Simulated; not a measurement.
# Atoms in KCdF₃

KCdF₃ in the cubic space group Pm3̄m, a = 4.385 Å. This is the relaxed structure, by PBEsol.

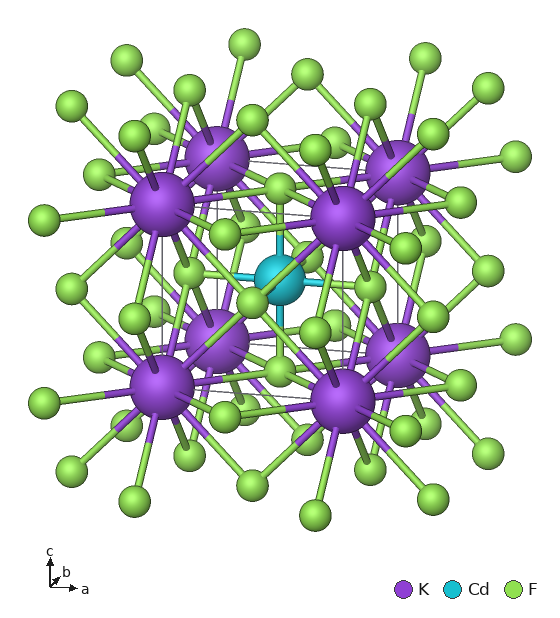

The frame is the conventional cell. Atoms beyond the cell are drawn where they complete the neighbours of those inside.

**How many F atoms surround each K, and how are they arranged?** Twelve F, at the corners of a regular cuboctahedron, 3.10 Å away.

**By how many F atoms is Cd surrounded, and in which shape?** Six F, at the corners of a regular octahedron, 2.19 Å away.

The run says nothing on whether this crystal structure is the stable one.

Run time: 2.1 s on 4 threads of Arm Neoverse V1, shared host (cell relaxation, PBEsol, KCdF3, 5 atoms, k-mesh 6×6×6, cutoff 420 eV).
